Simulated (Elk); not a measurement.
## Bands of EuGa4 in the lowest magnetic state tried

Wanted: the exchange-split electronic structure of EuGa4.

Program: Elk 11.2.3 (patched build). Level of theory: PBE; all-electron APW+lo, Dirac cores, scalar-relativistic bands. Results are calculated unless marked as measured.

The database entry behind the starting cell differs from later determinations by our own check (about 0.5 % long), so it need not match the best structure at ambient conditions.

## Step 1: Set-up

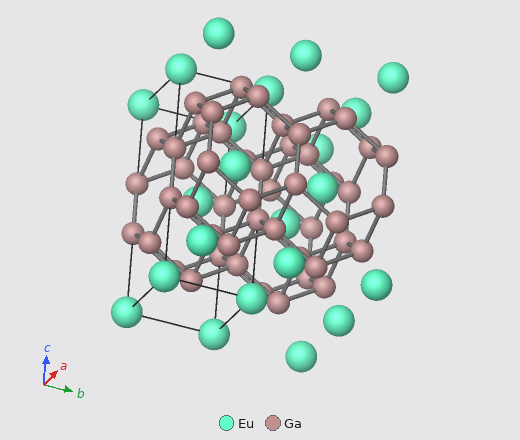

The cell as given, from a free direction (europium green, gallium pink). 2×2×1 cells are drawn. This picture shows the conventional cell, with its axes. Some periodic images of atoms are drawn too.

## Step 2: Ground-state run

Bands and densities of states are read from a converged potential, so the magnetic state comes first.

This is the lowest of the starts that converged (ferro +).

The last three numbers of an atom's line are a seed field in its sphere. It points against the wanted moment and shrinks by the factor reducebf each loop.

File elk.in:

```
tasks
  0

xctype
  20

reducebf
  0.6

epsengy
  1e-05

maxscl
  100

rgkmax
  7.0

nempty
  8

swidth
  0.003

lmaxi
  3

spinpol
  .true.

sppath
  './'

avec
  -4.17629473542 4.17629473542 10.12893202799
  4.17629473542 -4.17629473542 10.12893202799
  4.17629473542 4.17629473542 -10.12893202799

atoms
  2
  'Eu.in'
  1
  0.0000000000 0.0000000000 0.0000000000   0.000000 0.000000 -0.750000
  'Ga.in'
  4
  0.7500000000 0.2500000000 0.5000000000   0.000000 0.000000 0.000000
  0.2500000000 0.7500000000 0.5000000000   0.000000 0.000000 0.000000
  0.3800000000 0.3800000000 0.0000000000   0.000000 0.000000 0.000000
  0.6200000000 0.6200000000 0.0000000000   0.000000 0.000000 0.000000

ngridk
  8 8 8
```

Started as:

```
> OMP_NUM_THREADS=4 elk
```

Numbers of over 12 decimals in the logs are rounded to 6 here.

Output:

```text
Warning(init1): few empty states an atom for a second variation :    8.000000000
 they are its basis, with spin, DFT+U, afieldc (12 by default), in Hartree-Fock and RDMFT; 30 and more for pressures
Warning(gndstate): core states of species 2 leak from the muffin-tin :   0.7563117929E-03

--- INFO.OUT ---
┌─────────────────────────┐
│ Elk code version 11.2.3 │
└─────────────────────────┘

All units are atomic (Hartree, Bohr, etc.)

┌─────────────────────────────────────────────────┐
│ Ground-state run starting from atomic densities │
└─────────────────────────────────────────────────┘

Lattice vectors :
  -4.176294735       4.176294735       10.12893203
   4.176294735      -4.176294735       10.12893203
   4.176294735       4.176294735      -10.12893203

Species : 1 (Eu)
 parameters loaded from : Eu.in
 name : europium
 nuclear charge    :   -63.00000000
 electronic charge :    63.00000000
 atomic mass :    277013.4259
 muffin-tin radius :    2.800000000
 number of radial points in muffin-tin :   1393
 inner part over the whole radius :   0.9899008687E-02
 number on inner part of muffin-tin    :    997
 approximate nuclear radius :   0.9548609764E-04
 number of mesh points to nuclear radius :    510
 atomic positions (lattice), magnetic fields (Cartesian) :
  1 :   0.00000000  0.00000000  0.00000000    0.00000000  0.00000000 -0.75000000

Species : 2 (Ga)
 parameters loaded from : Ga.in
 name : gallium
 nuclear charge    :   -31.00000000
 electronic charge :    31.00000000
 atomic mass :    127097.2539
 muffin-tin radius :    2.400000000
 number of radial points in muffin-tin :    993
 inner part over the whole radius :   0.9952882137E-02
 number on inner part of muffin-tin    :    702
 approximate nuclear radius :   0.7562051033E-04
 number of mesh points to nuclear radius :    339
 atomic positions (lattice), magnetic fields (Cartesian) :
  1 :  -0.25000000  0.25000000  0.50000000    0.00000000  0.00000000  0.00000000
  2 :   0.25000000 -0.25000000  0.50000000    0.00000000  0.00000000  0.00000000
  3 :   0.38000000  0.38000000  0.00000000    0.00000000  0.00000000  0.00000000
  4 :  -0.38000000 -0.38000000  0.00000000    0.00000000  0.00000000  0.00000000

Total number of atoms per unit cell :    5
Total muffin-tin volume :    323.5756657
 ratio of muffin-tin to unit cell volume :   0.4578992412

Spin treatment :
 spin-polarised
 global magnetic field (Cartesian) :    0.000000000       0.000000000       0.000000000
 collinear magnetisation in z-direction

Number of Bravais lattice symmetries :   16
Number of crystal symmetries         :   16
Crystal has inversion symmetry
Real symmetric eigensolver will be used

k-point grid :      8     8     8
k-point offset :    0.000000000       0.000000000       0.000000000
k-point set is reduced with full crystal symmetry group
Total number of k-points :       59

Muffin-tin radius times maximum |G+k| :    7.000000000
 using average radius
Maximum |G+k| for APW functions       :    2.822580645
Maximum (1/2)|G+k|²                   :    3.983480749
Maximum |G| for potential and density :    12.00000000
Constant for pseudocharge density :    8
 order of it for each species :   15  15
 order of it for pair densities of each species (exact exchange by exxq0 0: 15) :   12   9
Radial integration step length :    1

G-vector grid sizes :     45    45    45
Number of G-vectors :    20623

Maximum angular momentum used for
 APW functions            :    8
 outer part of muffin-tin :    6
 inner part of muffin-tin :    3

Number of empty states         :     40
Total number of valence states :    150
Total number of core states    :    118

Third-order local-orbitals added for an l without core states : T
Total number of local-orbitals :    110

Exchange-correlation functional :     20     0     0
 Perdew-Burke-Ernzerhof, Phys. Rev. Lett. 77, 3865 (1996)
 gradient requirement :    1
 generalised gradient approximation (GGA)

Smearing type :    3
 Fermi-Dirac
Smearing width :   0.3000000000E-02
Effective electronic temperature (K) :    947.3250744

Mixing type :    3
 Broyden mixing, J. Phys. A: Math. Gen. 17, L317 (1984)

Kohn-Sham potential initialised from atomic data

┌──────────────────────────────┐
│ Self-consistent loop started │
└──────────────────────────────┘

┌─────────────────┐
│ Loop number : 1 │
└─────────────────┘

Energies :
 Fermi                       :     0.193561
 sum of occupied eigenvalues :     -11152.079857796
 electron kinetic            :      19680.222957613
 core electron kinetic       :      19009.708156995
 Coulomb                     :     -37764.092475597
 Coulomb potential           :     -30245.079658361
 nuclear-nuclear             :     -2048.4715929868
 electron-nuclear            :     -41231.220219266
 Hartree                     :      5515.5993366554
 Madelung                    :     -22641.552646417
 xc potential                :     -586.91648331960
 xc effective B-field        :    -0.213178
 external B-field            :      0.000000
 exchange                    :     -532.84102713748
 correlation                 :     -9.592448
 electron entropic           :    -0.12599725955781E-01
 total energy                :     -18626.315593127
 (external B-field energy excluded from total)

Density of states at Fermi energy :    469.3998888
 (states/Hartree/unit cell)

Estimated indirect band gap :   0.7642926605E-04
 from k-point 5 to k-point 34
Estimated direct band gap   :   0.2857369083E-03
 at k-point 34

Charges :
 core                        :    118.0000000
 valence                     :    69.00000000
 interstitial                :    8.545004509
 muffin-tins (core leakage)
  species : 1 (Eu)
   atom 1                    :    58.52110003     (  0.1927697389E-04)
  species : 2 (Ga)
   atom 1                    :    29.93239874     (  0.7854534422E-03)
   atom 2                    :    29.93239874     (  0.7854534422E-03)
   atom 3                    :    30.03454899     (  0.7893528414E-03)
   atom 4                    :    30.03454899     (  0.7893528414E-03)
 total in muffin-tins        :    178.4549955
 total calculated charge     :    186.9966119
 total charge                :    187.0000000
 error                       :   0.3388100156E-02

Moments :
 interstitial                :   0.2243898156
 muffin-tins
  species : 1 (Eu)
   atom 1                    :    4.063768711
  species : 2 (Ga)
   atom 1                    :  -0.5064387985E-02
   atom 2                    :  -0.5064387985E-02
   atom 3                    :  -0.7091650761E-02
   atom 4                    :  -0.7091650761E-02
 total in muffin-tins        :    4.039456634
 total moment                :    4.263846449

[... earlier loops left out ...]

┌──────────────────┐
│ Loop number : 24 │
└──────────────────┘

Energies :
 Fermi                       :     0.239806
 sum of occupied eigenvalues :     -11140.770198293
 electron kinetic            :      19731.010563696
 core electron kinetic       :      19009.208812389
 Coulomb                     :     -37813.584771636
 Coulomb potential           :     -30159.552020383
 nuclear-nuclear             :     -2048.4715929868
 electron-nuclear            :     -41415.976622798
 Hartree                     :      5650.8634441488
 Madelung                    :     -22733.808761444
 xc potential                :     -711.63443180150
 xc effective B-field        :    -0.594310
 external B-field            :      0.000000
 exchange                    :     -536.84675653447
 correlation                 :     -9.614251
 electron entropic           :    -0.15936995986169E-02
 total energy                :     -18629.036809486
 (external B-field energy excluded from total)

Density of states at Fermi energy :    49.88840633
 (states/Hartree/unit cell)

Estimated indirect band gap :   0.3093592388E-03
 from k-point 30 to k-point 53
Estimated direct band gap   :   0.7007717585E-03
 at k-point 53

Charges :
 core                        :    118.0000000
 valence                     :    69.00000000
 interstitial                :    7.083538310
 muffin-tins (core leakage)
  species : 1 (Eu)
   atom 1                    :    61.06172573     (  0.1795466580E-04)
  species : 2 (Ga)
   atom 1                    :    29.68427160     (  0.7528465910E-03)
   atom 2                    :    29.68427160     (  0.7528465910E-03)
   atom 3                    :    29.74309639     (  0.7563117929E-03)
   atom 4                    :    29.74309639     (  0.7563117929E-03)
 total in muffin-tins        :    179.9164617
 total calculated charge     :    186.9967542
 total charge                :    187.0000000
 error                       :   0.3245794912E-02

Moments :
 interstitial                :   0.1852072835
 muffin-tins
  species : 1 (Eu)
   atom 1                    :    6.829998484
  species : 2 (Ga)
   atom 1                    :  -0.1493136449E-01
   atom 2                    :  -0.1493136449E-01
   atom 3                    :  -0.2243955829E-01
   atom 4                    :  -0.2243955829E-01
 total in muffin-tins        :    6.755256638
 total moment                :    6.940463922

┌──────────────────────────────┐
│ Self-consistent loop stopped │
└──────────────────────────────┘

Warning : core states of species 2 leak from the muffin-tin :   0.7563117929E-03

Wrote STATE.OUT
```

Wall time 7.7 min (4 threads of Arm Neoverse V1, shared host); peak memory 0.61 GiB.

Spin moment in the muffin-tin sphere by atom:

```csv
atom,spin moment in the muffin-tin sphere (μB)
Eu1,6.83
Ga2,-0.01
Ga3,-0.01
Ga4,-0.02
Ga5,-0.02
```

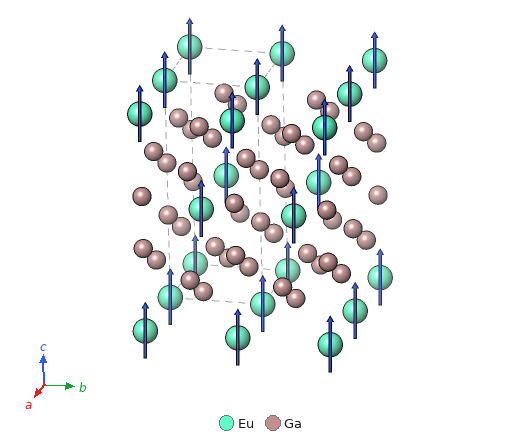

Spin moment in the muffin-tin sphere as arrows, the longest 6.83 μB. Up and down stand for the sign. Arrows give size and sign along the axis of quantisation, drawn up and down the page. 2×2×1 conventional cells are drawn. Some periodic images of atoms are drawn too.

This step gave:

```
density of states at the Fermi level : 1.833 states/eV/cell
moment between the spheres           : 0.1852 μB
magnetization                        : 6.940 μB
final state                          : ferromagnetic
```

## Step 3: Bands and density of states

The potential is kept. Point names follow a standard table for this cell's lattice and can differ from other conventions. The density of states is interpolated from the levels on the mesh (so its value at the Fermi level can differ from the smeared one of the ground-state run), and the bands are solved anew along a path of special points.

Changes to elk.in since step 2:

```diff
@@ -1,3 +1,7 @@
 tasks
-  0
+  10
+  20
+  15
+  33
+  73
 
@@ -42,3 +46,3 @@
   1
-  0.0000000000 0.0000000000 0.0000000000   0.000000 0.000000 -0.750000
+  0.0000000000 0.0000000000 0.0000000000   0.000000 0.000000 -0.000750
   'Ga.in'
@@ -52 +56,22 @@
   8 8 8
+
+wplot
+  300 60 1
+  -0.35000 0.25000
+
+plot1d
+  7 84
+  0.00000000 0.00000000 0.00000000
+  0.00000000 0.00000000 0.50000000
+  0.25000000 0.25000000 0.25000000
+  0.00000000 0.50000000 0.00000000
+  0.00000000 0.00000000 0.00000000
+  0.50000000 0.50000000 -0.50000000
+  0.29250059 0.70749941 -0.29250059
+
+plot3d
+  0 0 0
+  1 0 0
+  0 1 0
+  0 0 1
+  32 32 32
```

Started as:

```
> OMP_NUM_THREADS=4 elk
```

Output:

```text
┌─────────────────────────────────┐
│ Elk code version 11.2.3 started │
└─────────────────────────────────┘

Info(readinput): the functional depends on the density's gradient
 muffin-tin radial points multiplied by    2.00000
 (not where nrmtscf is given)

┌───────────────────┐
│ Current task : 10 │
└───────────────────┘

Info(writedos):
 Total density of states written to TDOS.OUT

 Partial density of states written to PDOS_Sss_Aaaaa.OUT
 for all species and atoms

 Spin-quantisation axis :    0.000000000       0.000000000       1.000000000

 Eigenvalues of a random matrix symmetrised with the site
 symmetries in the Yₗₘ basis written to ELMIREP.OUT for all
 species and atoms. Degenerate eigenvalues correspond to
 irreducible representations of each site symmetry group

 Interstitial density of states written to IDOS.OUT

 Fermi energy is at zero in plots

 DOS units are states/Hartree/unit cell

┌───────────────────┐
│ Current task : 20 │
└───────────────────┘

Info(bandstr):
 Band structure plot written to BAND.OUT

 Fermi energy is at zero in plot

 Vertex location lines written to BANDLINES.OUT

┌───────────────────┐
│ Current task : 15 │
└───────────────────┘

Warning(init1): few empty states an atom for a second variation :    8.000000000
 they are its basis, with spin, DFT+U, afieldc (12 by default), in Hartree-Fock and RDMFT; 30 and more for pressures

Info(writelsj):
 muffin-tin L, S and J expectation values written to LSJ.OUT

┌───────────────────┐
│ Current task : 33 │
└───────────────────┘

Info(rhoplot): 3D density plot written to RHO3D.OUT

┌───────────────────┐
│ Current task : 73 │
└───────────────────┘

Info(vecplot):
 3D magnetisation density written to MAG3D.OUT

┌──────────────────┐
│ Elk code stopped │
└──────────────────┘
```

The job ended after 2.8 min (4 threads; peak memory 0.78 GiB).

The electronic bands at the labelled points (eV, zero at the Fermi level; # counts the bands kept):

```csv
point,up #13,up #14,up #15,up #16,down #6,down #7,down #8,down #9
Γ,-0.51,-0.45,0.77,0.77,-2.54,-0.18,0.56,0.56
X,-0.52,-0.50,1.04,1.97,-2.32,-2.01,1.03,2.14
P,-0.52,-0.51,-0.02,2.62,-2.18,-2.18,0.04,2.84
N,-0.12,-0.01,0.04,0.17,-0.48,-0.37,0.12,0.50
Γ,-0.51,-0.45,0.77,0.77,-2.54,-0.18,0.56,0.56
M,-0.41,-0.19,1.09,1.09,-0.16,-0.01,1.26,1.47
S,-0.48,-0.21,0.28,0.65,-1.36,-0.35,0.13,0.84
```

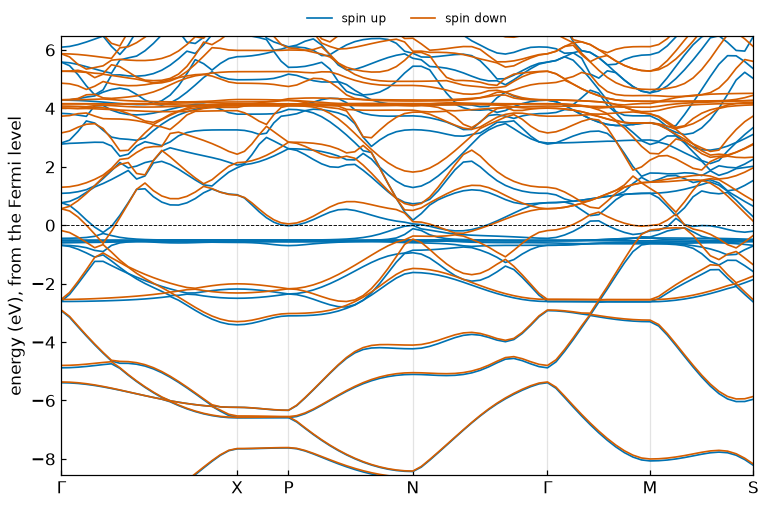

Electronic bands along the path; the two colours are the two spins.

The density of states has structure finer than the step of the table below, so its rows give means over 2 eV, whole bins alone (the curve runs from -9.52 to 6.75 eV). Peaks (eV: height): up -0.5: 35.1; down 4.1: 17.4; Eu1 f up -0.5: 33.5; Eu1 f down 4.1: 15.4; Ga2 p up -2.1: 0.129, 4.0: 0.113, 5.3: 0.18, 6.2: 0.177.

Density of states against energy, zero at the Fermi level; means over each step; values in states/eV/cell:

```csv
energy (eV),up,down,Eu1 f up,Eu1 f down,Ga2 p up,Ga2 p down
-8,0.582,0.587,2.7e-4,1.8e-4,0.0161,0.0163
-6,0.580,0.573,0.00147,8.2e-4,0.0150,0.0149
-4,0.613,0.577,0.00362,0.00125,0.0344,0.0310
-2,1.27,1.15,0.0917,0.00341,0.0969,0.100
0,4.26,0.785,3.33,0.00774,0.0467,0.0521
2,1.47,1.41,0.0265,0.0618,0.0583,0.0659
4,1.93,5.03,0.0147,3.20,0.0897,0.0806
```

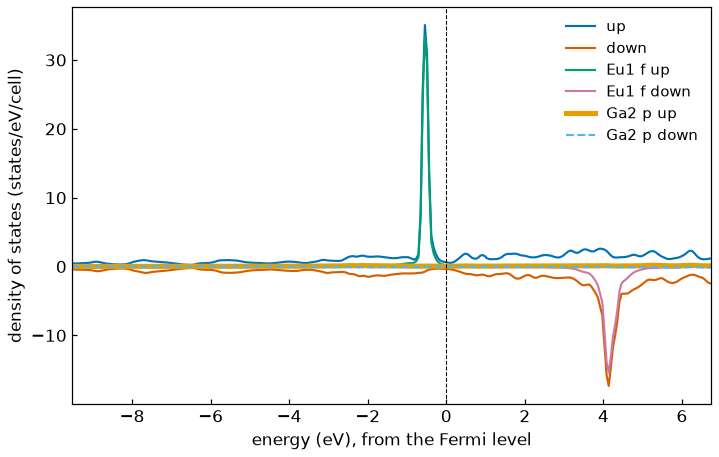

Density of states against energy. Down spins are drawn negative.

## Step 4: Results

| Quantity | Value |
| --- | --- |
| state | ferromagnetic |
| largest moment | 6.83 μB |

In words: Right at the Fermi level (the table gives means over its steps) the density of states is 0.59 states/eV a cell for spin up and 0.38 for spin down. Within the window shown, the centres of the Eu1 f states of the two spins lie 4.6 eV apart, a rough measure of the splitting of the spins. The state is the lowest of the starts that converged; no opposed start was among them. These are Kohn–Sham levels without spin–orbit coupling. The f shell is half filled, so the spin-only picture is fair. Without a U the functional spreads the 4f electrons too much, so the state and its energies are unreliable.

[Logs and program files are shortened in this print: banners, set-up blocks, solver, clock and traceback lines can be left out without a mark of their own.]

[Logs are printed without paths, hosts, clocks, repeated set-up lines and the standing remarks that a program may print on its own settings, such as how far it seeks lower states.]

[Hosts, paths, dates, database ids (printed as entryN), source tags and the programs' standing remarks are cut or masked in the printed files.]

[Where a cell is said to come from a database of computed structures, the database is the Materials Project.]
